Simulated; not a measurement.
# Structure of InSe

InSe (space group C2/m, No. 12), a = 11.749 Å, b = 4.111 Å, c = 4.564 Å and β = 110.6°. The picture shows the structure after relaxing cell and atoms with PBEsol.

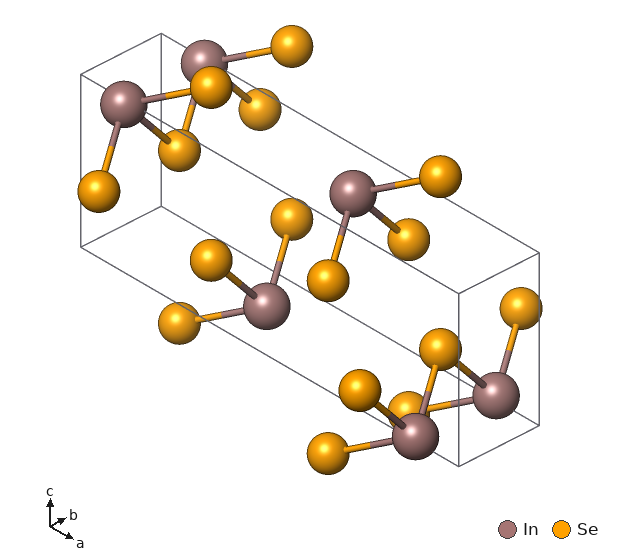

The frame is the conventional cell. Atoms beyond the cell are drawn where they complete the neighbours of those inside.

Each In has three Se neighbours, 2.67–2.70 Å away. Each Se is bound to three In. The bonds drawn link the atoms into chains.

The conventional cell holds 4 formula units in 206.3 Å³, which makes a density of 6.24 g/cm³.

Cost of the run (cell relaxation, PBEsol, InSe, 4 atoms, k-mesh 8×8×6, cutoff 420 eV): 33 s of wall time on 2 threads of Intel Xeon Platinum 8488C (Sapphire Rapids), shared host.
